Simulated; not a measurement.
# EuAl2Ge2: parallel and opposed starts

Aim: find out whether EuAl2Ge2 carries moments, and which collinear order costs least.

Method: LDA with U = 6 eV on Eu f; plane-wave spin-polarised DFT, collinear, default PAW files, self-consistent single point.

The experiments to compare with:

“Anisotropic magnetism and electronic structure of trigonal EuAl2Ge2 single crystals” (2023, arxiv:2301.09613) reports for EuAl2Ge2, trigonal CaAl2Si2-type, by isothermal magnetization (flux-grown single crystal, 2 K): moment (saturation moment per Eu) 7 ± 0.5 μB [field-saturated moment from magnetization, not the zero-field ordered moment].

Most raw output is cut from this account.

## (1) The starting structure

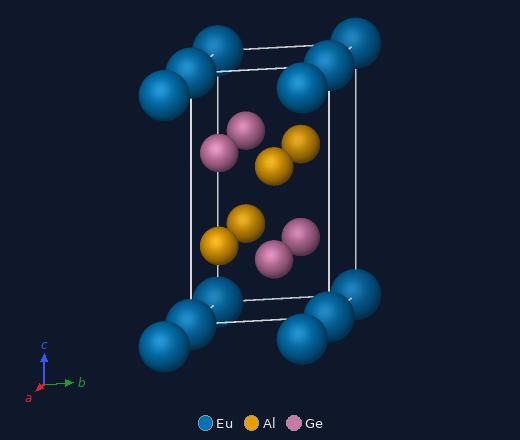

Start, viewed slightly off an axis; europium blue, aluminium orange, germanium pink. 2×1×1 cells are drawn. Some periodic images of atoms are drawn too.

Structure file:

```cif
data_structure
_symmetry_space_group_name_H-M 'P 1'
_symmetry_Int_Tables_number 1
_cell_length_a 4.2140
_cell_length_b 4.2140
_cell_length_c 7.3200
_cell_angle_alpha 90.000
_cell_angle_beta 90.000
_cell_angle_gamma 120.000
_cell_volume 112.57
loop_
_atom_site_label
_atom_site_type_symbol
_atom_site_fract_x
_atom_site_fract_y
_atom_site_fract_z
_atom_site_occupancy
Eu1 Eu 0.00000 0.00000 0.00000 1
Al2 Al 0.33333 0.66667 0.63830 1
Al3 Al 0.66667 0.33333 0.36170 1
Ge4 Ge 0.33333 0.66667 0.26840 1
Ge5 Ge 0.66667 0.33333 0.73160 1
```

## (2) Order 1, typed as ferro +

The first start has every moment pointing the same way.

Contents of input.yaml:

```yaml
crystal:
  lattice:
    - [4.214, 0.0, 0.0]
    - [-2.107, 3.6494310515, 0.0]
    - [0.0, 0.0, 7.32]
  atoms:
    - { symbol: Eu, position: [0.0, 0.0, 0.0], spin: 7.0 }
    - { symbol: Al, position: [0.3333333333, 0.6666666667, 0.6383] }
    - { symbol: Al, position: [0.6666666667, 0.3333333333, 0.3617] }
    - { symbol: Ge, position: [0.3333333333, 0.6666666667, 0.2684] }
    - { symbol: Ge, position: [0.6666666667, 0.3333333333, 0.7316] }
magnetization:
  spin_polarized: true
kpoints:
  mp_grid: { grid: [12, 12, 6] }
hamiltonian:
  xc: lda
  hubbard:
    sites: [{ species: Eu, l: f, u_eff: 6.0 }]
    projectors: ortho-atomic
scf:
  occupations: { method: fermi_dirac, width: 0.1 }
  lower_state_search: "off"
checkpoint:
  write: ground.run
  compress: false
  write_wavefunctions: false
  write_every: 100000
```

Run with:

```bash
> dft run input.yaml --threads 4 --pin off --max-ram 8192MiB --backend cpu --events-out ev --progress --plain --runs-dir out
```

Elapsed: 18 s, on 4 threads of Arm Neoverse V2, shared host; peak memory 0.96 GiB; 65 s of CPU time.

Site moment by atom:

| atom | site moment (μB) |
| --- | --- |
| Eu1 | 6.90 |
| Al2 | -0.01 |
| Al3 | -0.01 |
| Ge4 | -0.02 |
| Ge5 | -0.02 |

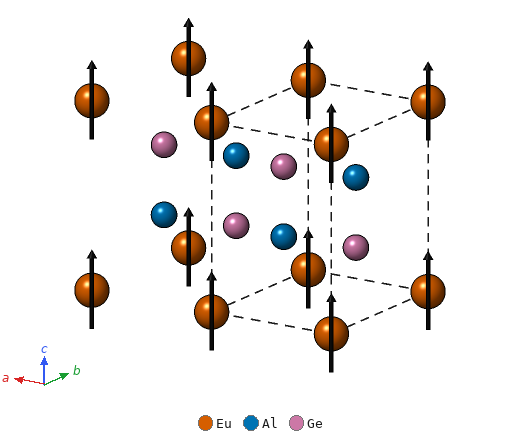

Site moment as arrows, the longest 6.90 μB. Up and down stand for the sign. Arrows give size and sign along the axis of quantisation, drawn up and down the page. 2×1×1 cells are drawn. Some periodic images of atoms are drawn too.

The run ends ferromagnetic, with moments up to 6.90 μB.

## (3) Start 2: antiferro q=(0,1/2,0) +−

Wavevectors q are in fractions of the reciprocal vectors of the first cell as typed.

Now an order with opposed moments, at the same cutoff and smearing.

The cell is doubled to 10 atoms to hold this order.

input.yaml, the sections that differ from step 2:

```yaml
crystal:
  lattice:
    - [4.214, 0.0, 0.0]
    - [-4.214, 7.298862103, 0.0]
    - [0.0, 0.0, 7.32]
  atoms:
    - { symbol: Eu, position: [0.0, 0.0, 0.0], spin: 7.0 }
    - { symbol: Eu, position: [0.0, 0.5, 0.0], spin: -7.0 }
    - { symbol: Al, position: [0.3333333333, 0.3333333334, 0.6383] }
    - { symbol: Al, position: [0.3333333333, 0.8333333333, 0.6383] }
    - { symbol: Al, position: [0.6666666667, 0.1666666666, 0.3617] }
    - { symbol: Al, position: [0.6666666667, 0.6666666666, 0.3617] }
    - { symbol: Ge, position: [0.3333333333, 0.3333333334, 0.2684] }
    - { symbol: Ge, position: [0.3333333333, 0.8333333333, 0.2684] }
    - { symbol: Ge, position: [0.6666666667, 0.1666666666, 0.7316] }
    - { symbol: Ge, position: [0.6666666667, 0.6666666666, 0.7316] }
kpoints:
  mp_grid: { grid: [12, 6, 6] }
# magnetization, hamiltonian, scf, checkpoint: as in step 2
```

Run time: 93 s. Hardware: 4 threads; peak memory 3.5 GiB.

Site moment by atom:

| atom | site moment (μB) |
| --- | --- |
| Eu1 | 6.90 |
| Eu2 | -6.90 |
| Al3 | 0.00 |
| Al4 | 0.00 |
| Al5 | 0.00 |
| Al6 | 0.00 |
| Ge7 | 0.00 |
| Ge8 | 0.00 |
| Ge9 | 0.00 |
| Ge10 | 0.00 |

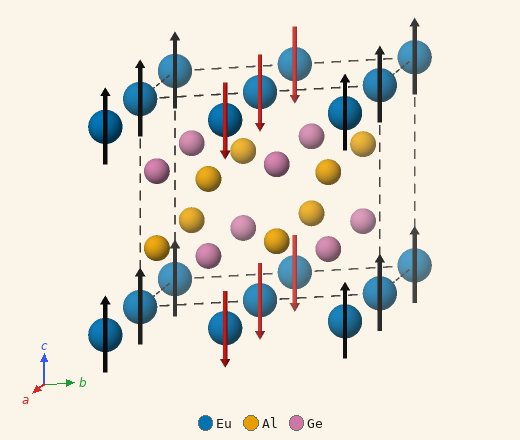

Site moment as arrows, the longest 6.90 μB. Up and down stand for the sign. Arrows give size and sign along the axis of quantisation, drawn up and down the page. The two directions have two colours. 2×1×1 cells are drawn. Some periodic images of atoms are drawn too.

The run ends antiferromagnetic, with moments up to 6.90 μB, 0.436 meV an atom above the first run in free energy.

## (4) Energies of the orders

Lowest of the starts tried; no proof of the ground state. Ranking, by row:

| typed order | final state | order kept | energy over the lowest (meV an atom) | energy (meV a magnetic atom) | largest moment (μB) | net moment (μB a cell) | atoms |
| --- | --- | --- | --- | --- | --- | --- | --- |
| ferro + | ferromagnetic | yes | 0 | 0 | 6.897 | 7.013 | 5 |
| antiferro q=(0,1/2,0) +- | antiferromagnetic | yes | 0.436 | 2.179 | 6.899 | 0 | 10 |

## (5) What came out

```json
{
 "lowest state found": "ferromagnetic (typed ferro +)",
 "largest site moment in that state": "6.90 μB",
 "net moment a cell in that state": "7.01 μB",
 "next state": "antiferromagnetic, 2.18 meV a magnetic atom higher"
}
```

Of the runs that finished, the ferromagnetic state from the start «ferro +» lies lowest, with moments up to 6.90 μB, 2.2 meV a magnetic atom below the next, an antiferromagnetic state. The moments on Eu change by no more than 1 % between the orders, so they keep their size. A coupling run on the lowest state with moments reads a negative rotation (-2.5 meV a cell at q = (0.00, 0.00, -0.50) of its cell, a point of a coarse mesh), so another order, collinear or not, may lie lower; for orders in the ranking the self-consistent energies outweigh this reading.

**Limits.** Only free energies at a smearing of 0.1 eV are compared; with states at the Fermi level the differences shift at zero width. Only 2 distinct collinear end states were compared; further patterns, canted and longer-period orders are not in the ranking. Computed site moments are spin alone, and a bulk measurement is set against the net moment of the parallel state; measured ones hold the orbital part as well. The cell is a database entry; whether it is the phase that this substance takes at low temperature was not checked, so the results belong to this structure alone. The program's own search for lower states was off in the run that this rests on. The 4f shell is half filled, so it carries no orbital moment to first order.

Computed beside measured:

```
                                     quantity  measured  LDA with U = 6 eV on Eu f
moment (net of the parallel state, a Eu) (μB)         7              7.01 (+0.2 %)
```

Measured values from arxiv:2301.09613 (2023).

Verdict: The moment is off by +0.2 %. No cell relaxation is part of this session.

[Logs and program files are shortened in this print: banners, set-up blocks, solver, clock and traceback lines can be left out without a mark of their own.]

[Logs are printed without paths, hosts, clocks, repeated set-up lines and the standing remarks that a program may print on its own settings, such as how far it seeks lower states.]

[Hosts, paths, dates, database ids (printed as entryN), source tags and the programs' standing remarks are cut or masked in the printed files.]

[Where a cell is said to come from a database of computed structures, the database is the Materials Project.]
